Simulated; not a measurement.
## C₂H₇ClF₂MoO₃: molecular dynamics (part 1 of 3)

C₂H₇ClF₂MoO₃, SMILES C[O][Mo]([OH])([F])([F])([Cl])[O]C, computed with RKS r2SCAN-rvv10/def2-SVP.

The geometry comes from this level: PBE0-D4/def2-TZVP. Figures and captions count atoms from 1; the log counts them from 0 in places.

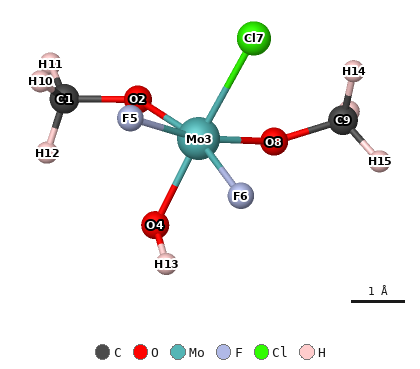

Fig. 1: The structure as given in the input (ball-and-stick view, seen at a tilt; atoms are numbered from 1 in the order of the input). Sticks mark near contacts. Bond lengths as drawn: Cl–Mo 2.34 Å, C–H 1.09 to 1.10 Å, C–O 1.39 to 1.40 Å, F–Mo 1.87 Å, H–O 0.96 Å and Mo–O 1.81 to 1.89 Å.

Key numbers

| quantity | value |
| --- | --- |
| outcome | finished |
| mean temperature over the second half | 330 K |
| trajectory | 50 steps, 25 fs |
| ensemble | nve |
| temperature in the input | 700 K |
| time step | 0.5 fs |
| potential energy (last step) | −28121.9858 eV |
| SCF solution under orbital rotations (last step) | stable |
| largest force (length of the vector) (last step) | 2.694 eV/Å |
| dipole moment (last step) | 2.91 D |
| hardware | 4 CPU threads, shared host |
| wall time | 89 s (CPU time 2.3 min) |
| peak memory | 0.91 GiB |

Notes

So short a trajectory is not equilibrated.

Input
```yaml
crystal:
  periodic: [false, false, false]
  atoms:
    - {symbol: C, position_ang: [1.724951, -0.575075, -1.999982]}
    - {symbol: O, position_ang: [1.043209, -0.526440, -0.781238]}
    - {symbol: Mo, position_ang: [-0.107489, 0.655903, -0.017218]}
    - {symbol: O, position_ang: [-1.158909, 0.390833, -1.567240]}
    - {symbol: F, position_ang: [0.915785, 1.994553, -0.826169]}
    - {symbol: F, position_ang: [-1.385304, 1.991738, 0.289958]}
    - {symbol: Cl, position_ang: [1.074791, 1.311724, 1.898003]}
    - {symbol: O, position_ang: [-0.903842, -0.538284, 1.089739]}
    - {symbol: C, position_ang: [-1.198388, -0.925839, 2.393614]}
    - {symbol: H, position_ang: [2.277755, 0.357988, -2.142410]}
    - {symbol: H, position_ang: [2.402218, -1.430243, -1.991531]}
    - {symbol: H, position_ang: [0.988458, -0.686667, -2.802663]}
    - {symbol: H, position_ang: [-1.876335, 1.024364, -1.679555]}
    - {symbol: H, position_ang: [-0.462855, -0.475484, 3.068702]}
    - {symbol: H, position_ang: [-2.200988, -0.576423, 2.653445]}
    - {symbol: H, position_ang: [-1.155963, -2.015246, 2.458846]}
basis:
  gaussian: {orbitals: def2-SVP}
hamiltonian: {xc: {name: r2SCAN}, dispersion: rvv10}
md: {timestep: 0.5 fs, n_steps: 50, ensemble: nve, temperature: 700, initial_velocities: maxwell_boltzmann, seed: 317}
```

Launch command:
```bash
dft run in.yaml --threads 4 --pin off --events-out ev --progress --plain --max-ram 41984MiB --backend cuda --devices 0, --max-vram 37GiB
```

The program's output
```
Functional definition: r2SCAN+rVV10
  name "r2SCAN+rVV10"
  cite "Furness, Kaplan, Ning, Perdew & Sun, J. Phys. Chem. Lett. 11, 8208 (2020) doi:10.1021/acs.jpclett.0c02405"
  cite "Furness, Kaplan, Ning, Perdew & Sun, J. Phys. Chem. Lett. 11, 9248 (2020) doi:10.1021/acs.jpclett.0c03077"
  cite "Vydrov & Van Voorhis, J. Chem. Phys. 133, 244103 (2010) doi:10.1063/1.3521275"
  cite "Sabatini, Gorni & de Gironcoli, Phys. Rev. B 87, 041108(R) (2013) doi:10.1103/PhysRevB.87.041108"
  cite "Ning et al., Phys. Rev. B 106, 075422 (2022) doi:10.1103/PhysRevB.106.075422"
  parent "r2scan"
  parameter k0 = 0.174
  parameter k1 = 0.065
  parameter a1 = 4.9479
  exchange = r2scan_x(k0 = k0, k1 = k1, a1 = a1)
  correlation = r2scan_c + rvv10(11.95, 0.0093)
1945 factors; their error is unknown
mean field evaluation 1: about -28102.2786 eV, gradient 1.0e2 eV
mean field evaluation 2: about -27809.7067 eV, gradient 3.3e2 eV
mean field evaluation 4: about -28118.4085 eV, gradient 4.8e1 eV
mean field evaluation 8: about -28122.8013 eV, gradient 3.1e0 eV
mean field evaluation 16: about -28122.7559 eV, gradient 2.2e-2 eV
mean field -28122.75593521 eV, -1033.4922183305 hartree, gradient 2.2e-5 eV, S^2 0.000000; 0 other end points of the search recorded, 0 dependent functions left out
the calculation of the forces begins
reference -28122.75596058 eV, -1033.4922192626 hartree; 46, 46 occupied and 136, 136 virtual orbitals, 1945 factors
md step     0: t =     0.00 fs  T =   700.0 K  F+E_penalty+E_count = -28122.75593521 eV  E_kin = 1.266748 eV  conserved = -28121.48918722 eV  (40 SCF iters)
these checks for a lower state are left out or cut short: starts, cluster_reference, orbital_swaps, neighbouring_geometries, increment
1945 factors; their error is unknown
mean field evaluation 32: about -28122.7409 eV, gradient 2.1e-5 eV
mean field -28122.74090021 eV, -1033.4916658041 hartree, gradient 2.1e-5 eV, S^2 0.000000; 0 other end points of the search recorded, 0 dependent functions left out
the calculation of the forces begins
reference -28122.74092556 eV, -1033.4916667357 hartree; 46, 46 occupied and 136, 136 virtual orbitals, 1945 factors
md step     1: t =     0.50 fs  T =   692.1 K  F+E_penalty+E_count = -28122.74090021 eV  E_kin = 1.252369 eV  conserved = -28121.48853154 eV  (39 SCF iters)
[... from here on the SCF iterations and repeated set-up lines of each step are left out, up to the last step ...]
md step     2: t =     1.00 fs  T =   654.3 K  F+E_penalty+E_count = -28122.67114472 eV  E_kin = 1.184003 eV  conserved = -28121.48714220 eV  (39 SCF iters)
md step     3: t =     1.50 fs  T =   597.6 K  F+E_penalty+E_count = -28122.56696245 eV  E_kin = 1.081412 eV  conserved = -28121.48555091 eV  (39 SCF iters)
md step     4: t =     2.00 fs  T =   535.1 K  F+E_penalty+E_count = -28122.45253140 eV  E_kin = 0.968359 eV  conserved = -28121.48417194 eV  (39 SCF iters)
md step     5: t =     2.50 fs  T =   478.6 K  F+E_penalty+E_count = -28122.34928700 eV  E_kin = 0.866048 eV  conserved = -28121.48323871 eV  (39 SCF iters)
md step     6: t =     3.00 fs  T =   436.1 K  F+E_penalty+E_count = -28122.27203879 eV  E_kin = 0.789239 eV  conserved = -28121.48280000 eV  (39 SCF iters)
md step     7: t =     3.50 fs  T =   411.8 K  F+E_penalty+E_count = -28122.22791865 eV  E_kin = 0.745130 eV  conserved = -28121.48278824 eV  (39 SCF iters)
md step     8: t =     4.00 fs  T =   405.7 K  F+E_penalty+E_count = -28122.21721028 eV  E_kin = 0.734098 eV  conserved = -28121.48311214 eV  (39 SCF iters)
md step     9: t =     4.50 fs  T =   415.0 K  F+E_penalty+E_count = -28122.23468132 eV  E_kin = 0.750958 eV  conserved = -28121.48372360 eV  (40 SCF iters)
md step    10: t =     5.00 fs  T =   434.3 K  F+E_penalty+E_count = -28122.27048226 eV  E_kin = 0.785877 eV  conserved = -28121.48460517 eV  (39 SCF iters)
md step    11: t =     5.50 fs  T =   455.9 K  F+E_penalty+E_count = -28122.31072770 eV  E_kin = 0.825026 eV  conserved = -28121.48570193 eV  (39 SCF iters)
md step    12: t =     6.00 fs  T =   470.8 K  F+E_penalty+E_count = -28122.33874832 eV  E_kin = 0.851919 eV  conserved = -28121.48682906 eV  (38 SCF iters)
md step    13: t =     6.50 fs  T =   470.1 K  F+E_penalty+E_count = -28122.33833294 eV  E_kin = 0.850730 eV  conserved = -28121.48760290 eV  (39 SCF iters)
md step    14: t =     7.00 fs  T =   448.9 K  F+E_penalty+E_count = -28122.29978780 eV  E_kin = 0.812292 eV  conserved = -28121.48749562 eV  (38 SCF iters)
md step    15: t =     7.50 fs  T =   409.8 K  F+E_penalty+E_count = -28122.22767897 eV  E_kin = 0.741551 eV  conserved = -28121.48612756 eV  (38 SCF iters)
md step    16: t =     8.00 fs  T =   365.7 K  F+E_penalty+E_count = -28122.14563505 eV  E_kin = 0.661854 eV  conserved = -28121.48378075 eV  (38 SCF iters)
md step    17: t =     8.50 fs  T =   336.7 K  F+E_penalty+E_count = -28122.09092762 eV  E_kin = 0.609257 eV  conserved = -28121.48167026 eV  (38 SCF iters)
md step    18: t =     9.00 fs  T =   339.6 K  F+E_penalty+E_count = -28122.09586818 eV  E_kin = 0.614593 eV  conserved = -28121.48127544 eV  (38 SCF iters)
md step    19: t =     9.50 fs  T =   377.6 K  F+E_penalty+E_count = -28122.16628048 eV  E_kin = 0.683252 eV  conserved = -28121.48302888 eV  (39 SCF iters)
md step    20: t =    10.00 fs  T =   436.3 K  F+E_penalty+E_count = -28122.27537596 eV  E_kin = 0.789510 eV  conserved = -28121.48586615 eV  (41 SCF iters)
md step    21: t =    10.50 fs  T =   492.3 K  F+E_penalty+E_count = -28122.37915207 eV  E_kin = 0.890929 eV  conserved = -28121.48822310 eV  (39 SCF iters)
md step    22: t =    11.00 fs  T =   525.2 K  F+E_penalty+E_count = -28122.43964983 eV  E_kin = 0.950466 eV  conserved = -28121.48918381 eV  (39 SCF iters)
md step    23: t =    11.50 fs  T =   525.4 K  F+E_penalty+E_count = -28122.43951704 eV  E_kin = 0.950786 eV  conserved = -28121.48873093 eV  (39 SCF iters)
md step    24: t =    12.00 fs  T =   495.1 K  F+E_penalty+E_count = -28122.38329910 eV  E_kin = 0.895927 eV  conserved = -28121.48737188 eV  (39 SCF iters)
md step    25: t =    12.50 fs  T =   444.6 K  F+E_penalty+E_count = -28122.29027097 eV  E_kin = 0.804537 eV  conserved = -28121.48573381 eV  (39 SCF iters)
md step    26: t =    13.00 fs  T =   387.1 K  F+E_penalty+E_count = -28122.18491462 eV  E_kin = 0.700601 eV  conserved = -28121.48431347 eV  (38 SCF iters)
md step    27: t =    13.50 fs  T =   334.7 K  F+E_penalty+E_count = -28122.08906883 eV  E_kin = 0.605698 eV  conserved = -28121.48337107 eV  (40 SCF iters)
md step    28: t =    14.00 fs  T =   295.4 K  F+E_penalty+E_count = -28122.01758555 eV  E_kin = 0.534649 eV  conserved = -28121.48293636 eV  (40 SCF iters)
md step    29: t =    14.50 fs  T =   273.3 K  F+E_penalty+E_count = -28121.97750378 eV  E_kin = 0.494595 eV  conserved = -28121.48290835 eV  (42 SCF iters)
md step    30: t =    15.00 fs  T =   268.6 K  F+E_penalty+E_count = -28121.96932760 eV  E_kin = 0.486149 eV  conserved = -28121.48317827 eV  (41 SCF iters)
md step    31: t =    15.50 fs  T =   279.0 K  F+E_penalty+E_count = -28121.98863903 eV  E_kin = 0.504947 eV  conserved = -28121.48369173 eV  (42 SCF iters)
md step    32: t =    16.00 fs  T =   299.9 K  F+E_penalty+E_count = -28122.02706178 eV  E_kin = 0.542621 eV  conserved = -28121.48444078 eV  (39 SCF iters)
md step    33: t =    16.50 fs  T =   324.5 K  F+E_penalty+E_count = -28122.07267434 eV  E_kin = 0.587276 eV  conserved = -28121.48539838 eV  (38 SCF iters)
md step    34: t =    17.00 fs  T =   345.0 K  F+E_penalty+E_count = -28122.11076679 eV  E_kin = 0.624323 eV  conserved = -28121.48644387 eV  (39 SCF iters)
md step    35: t =    17.50 fs  T =   353.0 K  F+E_penalty+E_count = -28122.12605167 eV  E_kin = 0.638751 eV  conserved = -28121.48730064 eV  (40 SCF iters)
md step    36: t =    18.00 fs  T =   342.4 K  F+E_penalty+E_count = -28122.10717439 eV  E_kin = 0.619644 eV  conserved = -28121.48753072 eV  (39 SCF iters)
md step    37: t =    18.50 fs  T =   313.1 K  F+E_penalty+E_count = -28122.05329811 eV  E_kin = 0.566592 eV  conserved = -28121.48670564 eV  (39 SCF iters)
md step    38: t =    19.00 fs  T =   273.6 K  F+E_penalty+E_count = -28121.97998513 eV  E_kin = 0.495193 eV  conserved = -28121.48479231 eV  (38 SCF iters)
md step    39: t =    19.50 fs  T =   240.9 K  F+E_penalty+E_count = -28121.91858062 eV  E_kin = 0.436013 eV  conserved = -28121.48256730 eV  (39 SCF iters)
md step    40: t =    20.00 fs  T =   233.4 K  F+E_penalty+E_count = -28121.90374459 eV  E_kin = 0.422320 eV  conserved = -28121.48142494 eV  (40 SCF iters)
md step    41: t =    20.50 fs  T =   260.0 K  F+E_penalty+E_count = -28121.95279755 eV  E_kin = 0.470491 eV  conserved = -28121.48230689 eV  (43 SCF iters)
md step    42: t =    21.00 fs  T =   313.6 K  F+E_penalty+E_count = -28122.05226670 eV  E_kin = 0.567510 eV  conserved = -28121.48475719 eV  (41 SCF iters)
md step    43: t =    21.50 fs  T =   374.2 K  F+E_penalty+E_count = -28122.16456593 eV  E_kin = 0.677250 eV  conserved = -28121.48731561 eV  (39 SCF iters)
md step    44: t =    22.00 fs  T =   420.3 K  F+E_penalty+E_count = -28122.24939508 eV  E_kin = 0.760653 eV  conserved = -28121.48874211 eV  (39 SCF iters)
md step    45: t =    22.50 fs  T =   438.7 K  F+E_penalty+E_count = -28122.28264139 eV  E_kin = 0.793926 eV  conserved = -28121.48871489 eV  (39 SCF iters)
md step    46: t =    23.00 fs  T =   428.0 K  F+E_penalty+E_count = -28122.26219712 eV  E_kin = 0.774549 eV  conserved = -28121.48764847 eV  (39 SCF iters)
md step    47: t =    23.50 fs  T =   395.8 K  F+E_penalty+E_count = -28122.20243682 eV  E_kin = 0.716226 eV  conserved = -28121.48621066 eV  (40 SCF iters)
md step    48: t =    24.00 fs  T =   353.4 K  F+E_penalty+E_count = -28122.12437231 eV  E_kin = 0.639444 eV  conserved = -28121.48492832 eV  (41 SCF iters)
md step    49: t =    24.50 fs  T =   311.4 K  F+E_penalty+E_count = -28122.04747091 eV  E_kin = 0.563440 eV  conserved = -28121.48403077 eV  (41 SCF iters)
these checks for a lower state are left out or cut short: starts, cluster_reference, orbital_swaps, neighbouring_geometries, increment
1945 factors; their error is unknown
mean field -28121.98575070 eV, -1033.4639145717 hartree, gradient 1.3e-5 eV, S^2 0.000000; 0 other end points of the search recorded, 0 dependent functions left out
the calculation of the forces begins
reference -28121.98577589 eV, -1033.4639154974 hartree; 46, 46 occupied and 136, 136 virtual orbitals, 1945 factors
1945 factors; their error is unknown
mean field evaluation 448: about -28122.0661 eV, gradient 1.4e-1 eV
mean field -28121.98575070 eV, -1033.4639145717 hartree, gradient 1.6e-5 eV, S^2 0.000000; 1 other end points of the search recorded, 0 dependent functions left out
the calculation of the forces begins
reference -28121.98577589 eV, -1033.4639154974 hartree; 46, 46 occupied and 136, 136 virtual orbitals, 1945 factors
md step    50: t =    25.00 fs  T =   277.5 K  F+E_penalty+E_count = -28121.98575070 eV  E_kin = 0.502245 eV  conserved = -28121.48350580 eV  (43 SCF iters)
```

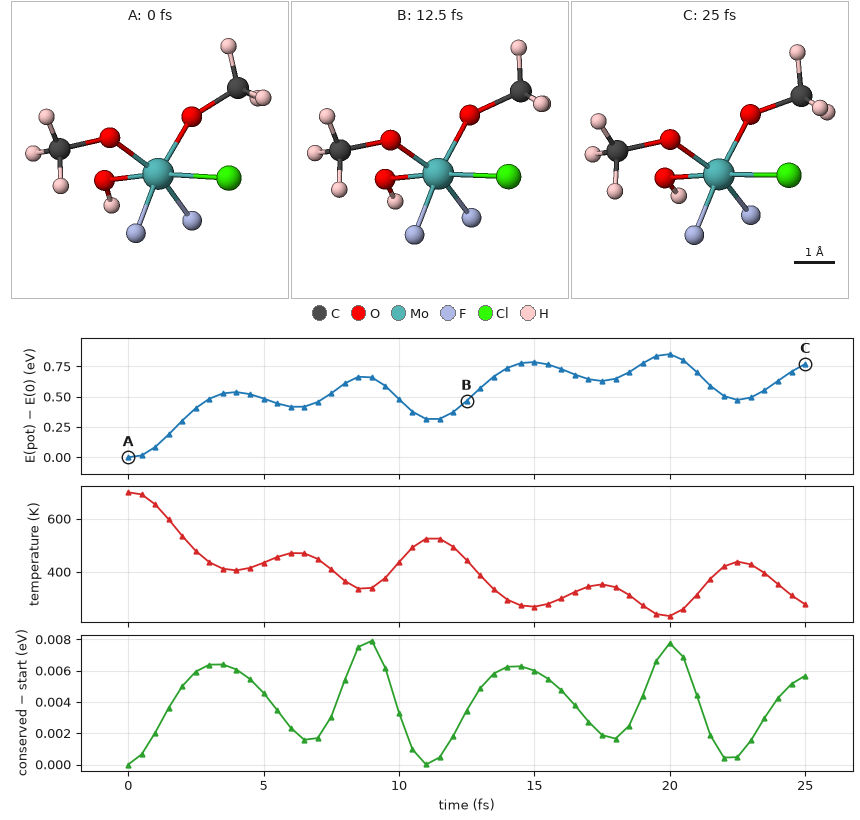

Fig. 2: Frames of the molecular dynamics (ball-and-stick, seen at a tilt) above the curves, on which the letters mark them. The trajectory kept here has 51 frames over 25 fs. The temperature starts at 700 K, ranges from 233 to 700 K and averages 330 K over the second half. The potential energy ends 0.770 eV above its first value. The conserved quantity stays within 0.0079 eV. After an unweighted best fit of the last frame on the first, the root-mean-square displacement is 0.19 Å.

```
Total energy: -28121.98577589 eV, -1033.4639154974 hartree
Atom 0 at     1.643248    -0.543788    -2.095150 Å, force    -0.240768     0.662625    -1.835866 eV/Å
Atom 1 at     1.147090    -0.472343    -0.777241 Å, force    -0.212254    -0.144878    -0.845237 eV/Å
Atom 2 at    -0.067116     0.676546     0.000957 Å, force    -0.947828    -0.977456    -0.751307 eV/Å
Atom 3 at    -1.137443     0.339945    -1.535762 Å, force     0.306990    -0.081280    -0.059473 eV/Å
Atom 4 at     0.975252     2.034864    -0.872200 Å, force    -0.870817    -0.362804     0.646667 eV/Å
Atom 5 at    -1.537552     1.843010     0.278805 Å, force     0.678077     0.451650     0.180126 eV/Å
Atom 6 at     1.088653     1.238542     1.913409 Å, force     0.088280     0.219515     0.325347 eV/Å
Atom 7 at    -1.060904    -0.609968     1.046203 Å, force     1.434688     1.680619    -0.808229 eV/Å
Atom 8 at    -1.250494    -0.711516     2.410893 Å, force    -1.781249    -0.761859     0.312173 eV/Å
Atom 9 at     2.207952     0.446892    -2.346402 Å, force    -1.054395    -1.261805     0.427570 eV/Å
Atom 10 at     2.403902    -1.373995    -2.237490 Å, force    -0.950320     0.493581     0.440975 eV/Å
Atom 11 at     0.716476    -0.673158    -2.870966 Å, force     1.999465     0.255514     1.786966 eV/Å
Atom 12 at    -1.966931     0.842467    -1.443422 Å, force     0.019502    -0.079689    -0.208356 eV/Å
Atom 13 at    -0.424669    -0.253816     2.919041 Å, force     0.880268     0.416741     0.707855 eV/Å
Atom 14 at    -2.208167    -0.170665     2.787953 Å, force     1.083816    -0.946265    -0.736685 eV/Å
Atom 15 at    -1.240348    -1.807038     2.618106 Å, force    -0.433453     0.435791     0.417474 eV/Å
Dipole moment:    -0.052117    -0.588367    -0.132123 e Å
```

Trajectory as extended XYZ (Å, eV, eV/Å), 29 of the 51 frames kept, from step=0 to step=50
```
16
Properties=species:S:1:pos:R:3:forces:R:3 step=0 time_fs=0.0 energy=-28122.75594 temperature=700.0
C     1.7250   -0.5751   -2.0000   -0.0629  -0.0445   0.1962
O     1.0432   -0.5264   -0.7812    0.3231  -0.3412  -0.1757
Mo   -0.1075    0.6559   -0.0172   -0.0625   0.4581  -0.0156
O    -1.1589    0.3908   -1.5672    0.1477  -0.2955  -0.2227
F     0.9158    1.9946   -0.8262    0.1210   0.1522  -0.2015
F    -1.3853    1.9917    0.2900   -0.1593   0.1484   0.0440
Cl    1.0748    1.3117    1.8980    0.1676   0.0699   0.3172
O    -0.9038   -0.5383    1.0897   -0.2676  -0.3566   0.2739
C    -1.1984   -0.9258    2.3936    0.0128   0.0197  -0.2106
H     2.2778    0.3580   -2.1424    0.1613   0.3010  -0.0447
H     2.4022   -1.4302   -1.9915    0.2089  -0.2531  -0.0278
H     0.9885   -0.6867   -2.8027   -0.2250  -0.0301  -0.2423
H    -1.8763    1.0244   -1.6796   -0.2953   0.2587  -0.0490
H    -0.4629   -0.4755    3.0687    0.2328   0.1438   0.2146
H    -2.2010   -0.5764    2.6534   -0.3036   0.0946   0.0985
H    -1.1560   -2.0152    2.4588    0.0010  -0.3254   0.0458
```

Hardware: one NVIDIA H100 GPU, with 4 threads of AMD EPYC 7R13. The machine and GPU were shared with other jobs. The program was a development build.
